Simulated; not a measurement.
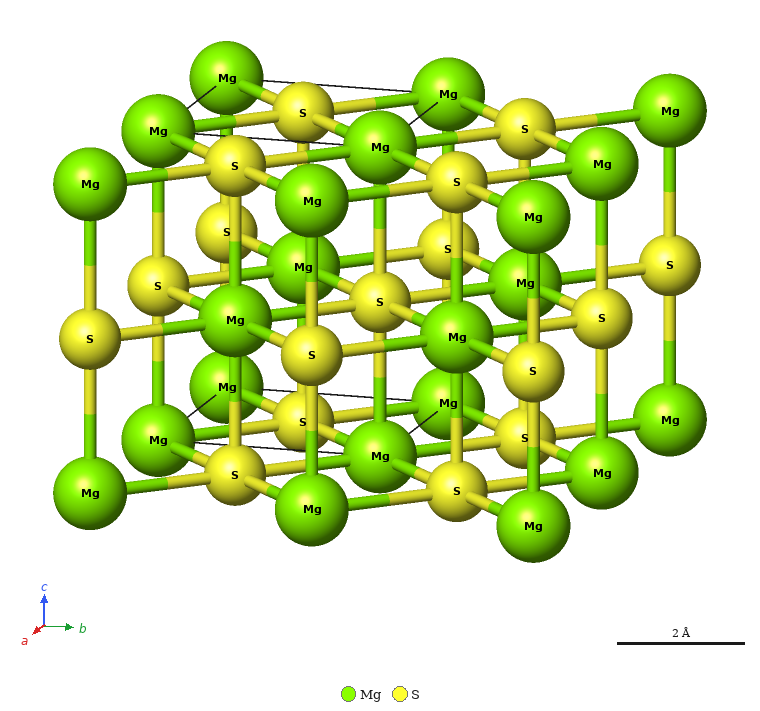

The structure (ball-and-stick view of the cell 2 times as large as that of the calculation, set on its symmetry axes, repeated 2 × 2 × 1, seen slightly off an axis). Near neighbours in the crystal (not all of them lie inside the picture): Mg has 6 S at 2.52 to 2.60 Å; S has 6 Mg at 2.52 to 2.60 Å.

Field-gradient calculation of MgS

- system: MgS (I4/mmm, 2 atoms in the cell)
- method: DFT, LDA, PAW with the program's default frozen-core files, scalar-relativistic, no spin polarisation

The structure derives from an entry of the Crystallography Open Database. It belongs to a series of runs on one base structure; here: zz strain of -3 %, PAW files.

## Input
```yaml
crystal:
  lattice:
    - [0.0, 2.60165, 2.5236005]
    - [2.60165, 0.0, 2.5236005]
    - [2.60165, 2.60165, 0.0]
  atoms:
    - { symbol: Mg, position: [0.0, 0.0, 0.0] }
    - { symbol: S, position: [0.5, 0.5, 0.5] }
kpoints:
  mp_grid: { grid: [8, 8, 8] }
scf:
  occupations: { method: fermi_dirac, width: 0.01 }
hamiltonian:
  xc: lda
  pseudopotentials: { kind: paw }
output:
  forces: true
  stress: true
  eigenvalues: true
  efg: { contact_densities: true }
  write_density: true
  write_potential: true
  elf: true
  volumetric_format: npy
```

Launched with:
```bash
dft run input.yaml --threads 1 --pin off --max-ram 3072MiB --backend cpu --events-out ev --progress --plain --runs-dir out
```

## What the program printed
```
Engine: dft, aarch64-unknown-linux-gnu
Pseudopotentials: kind: paw
Pseudopotential: Mg, paw, valence charge 10, recommended cutoff 420 eV (normal), Mg.paw
Pseudopotential: S, paw, valence charge 6, recommended cutoff 420 eV (normal), S.paw
Functional definition: SPW92
  exchange = slater_x
  correlation = pw_c
Crystal: 2 atoms, lattice volume = 34.162 Å³
Basis set: ecut = 420 eV, 653 PW (Γ)
Bands: 12, of which v1, the nominal top of the filled ones, is band 8 counted from 1 (7 counted from 0)
Symmetry: 16 space group operations
Space group: I4/mmm (ITA 139), of the structure as read, at distance tolerance 3.2e-5 Å
k-points: 59 of 512
Non-local potential: Mg, projectors of the file, l = 0: 3, l = 1: 2, l = 2: 1
Non-local potential: S, projectors of the file, l = 0: 2, l = 1: 2, l = 2: 2
PAW form: soft (Blöchl's): semilocal exchange-correlation on the pseudo side does not see the compensation charge
PAW frozen core: Mg, regenerated for the run's functional, and the local potential with it (the file was generated under x = pbe(κ = 0.804, μ = 0.2195149727645171), c = pbe(β = 0.06672455060314922))
PAW frozen core: S, regenerated for the run's functional, and the local potential with it (the file was generated under x = pbe(κ = 0.804, μ = 0.2195149727645171), c = pbe(β = 0.06672455060314922))
PAW one-centre angular grid: Mg, 110 points (default); XC on 64 Gauss nodes
PAW one-centre angular grid: S, 110 points (default); XC on 64 Gauss nodes
Initial density: superposition of atomic densities (neutral atoms: chi_scale 0, normalization atom), corrected by the library's trained network
Initial wavefunctions: pseudopotential atomic-orbital guess
Functional: x = slater, c = lda
SCF iter   1: F=—  HF=-2774.176009 eV  |F-HF|=—  |Δ(HF+E_count)|=         —  Δρ=6.81e-3  dr2=9.13e-3  ethr=1.77e-3  ⟨swp⟩=7.0  Hψ=4497  notcnv=0
preconditioner: auto → none  [insulator: Δε(μ)=2.430 eV  Ē_g=11.756 eV  σ=0.010 eV  W_gap=1.00  n_scr=8 (ndim 8)  ℏωp=18.0 eV  f_vac=0.000  D(μ)=0.00/eV (n_scr^D=0)  ε∞_Penn≈3.3]
SCF iter   2: F=—  HF=-2774.170181 eV  |F-HF|=—  |Δ(HF+E_count)|=   5.83e-3  Δρ=2.70e-3  dr2=1.31e-3  ethr=5.70e-5  ⟨swp⟩=2.7  Hψ=1836  notcnv=0
SCF iter   3: F=—  HF=-2774.169525 eV  |F-HF|=—  |Δ(HF+E_count)|=   6.56e-4  Δρ=3.62e-4  dr2=2.33e-5  ethr=8.22e-6  ⟨swp⟩=2.0  Hψ=1410  notcnv=0
SCF iter   4: F=—  HF=-2774.169517 eV  |F-HF|=—  |Δ(HF+E_count)|=   7.62e-6  Δρ=4.51e-5  dr2=2.70e-7  ethr=1.46e-7  ⟨swp⟩=2.0  Hψ=1181  notcnv=0
iter 5 did not close the SCF: its close was put off for the readings that it lacked (scf_convergence_deferred on its scf_iter line)
SCF iter   5: F=-2774.169517 eV  HF=-2774.169517 eV  |F-HF|=7.12e-9  |Δ(HF+E_count)|=   2.61e-7  Δρ=5.78e-6  dr2=1.22e-8  ethr=1.69e-9  ⟨swp⟩=2.0  Hψ=944  notcnv=0
SCF iter   6: F=-2774.169517 eV  HF=-2774.169517 eV  |F-HF|=3.76e-9  |Δ(HF+E_count)|=   1.85e-9  Δρ=3.26e-6  dr2=4.55e-9  ethr=7.65e-11  ⟨swp⟩=5.0  Hψ=3540  notcnv=0
SCF 1 converged in 6 iterations: F = -2774.169517 eV  dr2 = 4.55e-9
  greatest PAW one-centre occupation: 1.000 electrons in one spin orbital (limit 2), on the Mg atom at site 0 (counted from 0), in its partial waves of l = 0
SCF converged after 6 iterations
Free energy (F): -2774.169517 eV
Harris-Foulkes:  -2774.169517 eV  (|F-HF|=3.76e-9)
Internal energy: -2774.169517 eV  (E = F + TS)
E sigma→0 (E₀):  -2774.169517 eV
Fermi energy:    7.832730 eV
--- Per-component energies (eV) ---
  E_band       = -328.096214
  E_kinetic    = 186.465943
  E_local      = -1652.075356  (includes V_loc(G=0)·N_el)
  E_nonlocal   = 125.272394
  E_hartree    = 587.234910
  E_xc         = -126.971570
  E_vxc        = -127.668336  (∫ρ·V_xc dr)
  E_paw        = -840.307906  (= ΣΔE_a)
  E_vpaw       = -34.560268  (= ΣTr[D̂ρ^β])
  E_aug_tail   = 0.000002  (compensation charges beyond the density's cutoff)
  E_ewald      = -1054.091611
  E_core_change = 0.303677  (= ΣΔE_core)
  E_smearing   = -0.000000  (= −TS)
  E_closure    = 0.000000  (closes the sum)
  Σ components = -2774.169517   (vs F -2774.169517, Δ=0.00e0)
--- Forces (eV/Å), atoms counted from 1 ---
  atom   1  Mg    -0.00000000     0.00000000     0.00000000
  atom   2  S      0.00000000     0.00000000     0.00000000
  max |Σ_I F_I| component: 2.96e-30 eV/Å
--- Stress (GPa, compression-positive) ---
       -2.060911       0.000000       0.000000
        0.000000      -2.060911       0.000000
        0.000000       0.000000       1.544006
  P = ⅓ Tr σ = -0.8593 GPa (-8.593 kbar)
--- PAW observables at the nuclei: V_zz in 10²¹ V/m², potentials from the cell's mean, atoms counted from 1 ---
  atom   1  Mg V_zz =    -0.506031   η = 0.0000   by run symmetry: allowed
            electrostatic potential = -1100.682585 V   contact ρ = 7713.879726 e/Å³
  atom   2  S  V_zz =    -0.250378   η = 0.0000   by run symmetry: allowed
            electrostatic potential = -1633.994774 V   contact ρ = 19600.377696 e/Å³
--- Band table (eV; the first three rows and the last of 59) ---
  k-point 0: bands = ["-67.4065", "-34.8345", "-34.8345", "-34.8281", "-6.2877", "6.4473", "6.5905", "6.5905", "10.2662", "14.2197", "14.2197", "14.5382"]
  k-point 1: bands = ["-67.4064", "-34.8353", "-34.8347", "-34.8286", "-6.1261", "5.4408", "6.4084", "6.4645", "11.0716", "14.0244", "14.4590", "14.7086"]
  k-point 2: bands = ["-67.4063", "-34.8376", "-34.8352", "-34.8295", "-5.6865", "3.6079", "6.1936", "6.2036", "11.4187", "14.0318", "14.3949", "14.8469"]
  k-point 58: bands = ["-67.4059", "-34.8378", "-34.8378", "-34.8354", "-4.3989", "2.1729", "4.6776", "4.6776", "9.0680", "10.6213", "18.8408", "19.2557"]
```

## File rho_z.tsv
```
# z_ang	rho[e/angstrom^3]
# format = dft-planar-average/11
# lattice	0.000000000	2.601650000	2.523600500
# lattice	2.601650000	0.000000000	2.523600500
# lattice	2.601650000	2.601650000	0.000000000
# sites	2
# site	12	0.000000000	0.000000000	0.000000000
# site	16	2.601650000	2.601650000	2.523600500
0.000000	1.194540e0
0.147172	1.083002e0
0.294343	8.117133e-1
0.441515	5.204603e-1
0.588686	3.229377e-1
0.735858	2.451882e-1
0.883029	2.468766e-1
1.030201	2.795611e-1
1.177372	3.160643e-1
1.324544	3.444938e-1
1.471715	3.598561e-1
1.618887	3.638749e-1
1.766059	3.630924e-1
1.913230	3.630924e-1
2.060402	3.638749e-1
2.207573	3.598561e-1
2.354745	3.444938e-1
2.501916	3.160643e-1
2.649088	2.795611e-1
2.796259	2.468766e-1
2.943431	2.451882e-1
3.090603	3.229377e-1
3.237774	5.204603e-1
3.384946	8.117133e-1
3.532117	1.083002e0
```

## File v_z.tsv
```
# z_ang	v_es[eV]	v_tot[eV]
# format = dft-planar-average/11
# xc	lda
# density_cutoff_ev	1680
# datasets	Mg=:simpson_from_first_knot:soft:shift=-2528677	S=:simpson_from_first_knot:soft:shift=-1176600
# lattice	0.000000000	2.601650000	2.523600500
# lattice	2.601650000	0.000000000	2.523600500
# lattice	2.601650000	2.601650000	0.000000000
# sites	2
# site	12	0.000000000	0.000000000	0.000000000
# site	16	2.601650000	2.601650000	2.523600500
0.000000	-4.121180e-1	-9.539347e0
0.147172	-4.861437e-2	-9.186068e0
0.294343	9.570457e-1	-8.211567e0
0.441515	2.353361e0	-6.871505e0
0.588686	3.773955e0	-5.542601e0
0.735858	4.817757e0	-4.642333e0
0.883029	5.134021e0	-4.535223e0
1.030201	4.689730e0	-5.250404e0
1.177372	3.834416e0	-6.423164e0
1.324544	3.018412e0	-7.589357e0
1.471715	2.476941e0	-8.484084e0
1.618887	2.202046e0	-9.055132e0
1.766059	2.096479e0	-9.330854e0
1.913230	2.096479e0	-9.330854e0
2.060402	2.202046e0	-9.055132e0
2.207573	2.476941e0	-8.484084e0
2.354745	3.018412e0	-7.589357e0
2.501916	3.834416e0	-6.423164e0
2.649088	4.689730e0	-5.250404e0
2.796259	5.134021e0	-4.535223e0
2.943431	4.817757e0	-4.642333e0
3.090603	3.773955e0	-5.542601e0
3.237774	2.353361e0	-6.871505e0
3.384946	9.570457e-1	-8.211567e0
3.532117	-4.861437e-2	-9.186068e0
```

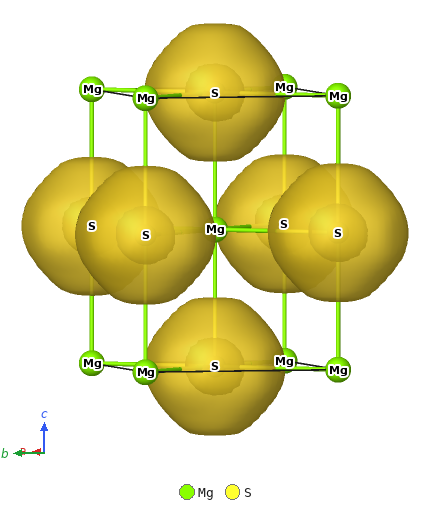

Isosurface of the electron localisation function at 0.7 (yellow), seen at an oblique angle. Only the valence region is drawn (cores and ρ < 0.01 e/Å³ removed). Sticks mark near contacts. The outline is the cell set on symmetry axes. Values along the shortest contacts: Mg–S (2.52 Å): the ELF is about 0.75 at the midpoint. In a PAW calculation such maps are meaningful between the atoms, not at the nuclei.

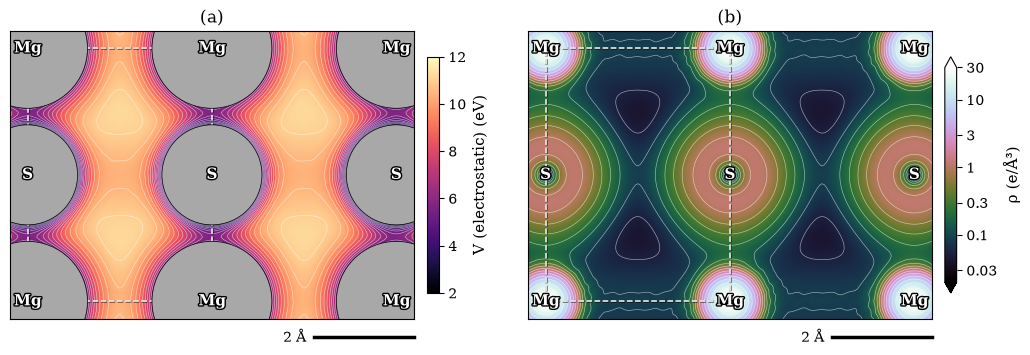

(a) electrostatic potential energy of an electron; (b) valence charge density (pseudo) on the (100) plane of the conventional cell. Grey discs, where drawn, cover atomic cores. Atoms in the plane: Mg and S. Mg–S (2.52 Å): ρ is about 0.31 e/Å³ halfway. Away from the nuclei the density in this plane falls to 0.04 e/Å³ at its lowest. Outside the cores the potential energy rises away from the atoms and is highest about 2.2 Å from the nearest atoms; outside the discs it spans about 9 eV, and its zero is arbitrary.

## Summary

```csv
quantity,value
outcome,converged
space group (tolerance 0.01 Å),I4/mmm (139)
electrons treated,16
free energy,−2774.1695 eV
Fermi energy,7.833 eV
gap on the k-point mesh,2.48 eV
pressure,−0.86 GPa
field gradient V_zz (10²¹ V/m²),"Mg −0.51, S −0.25"
largest force (length of the vector),under 0.001 eV/Å
hardware,"1 thread of Arm Neoverse V2, 24 GiB of memory available, shared host"
wall time,2.5 s
peak memory,0.3 GiB
```
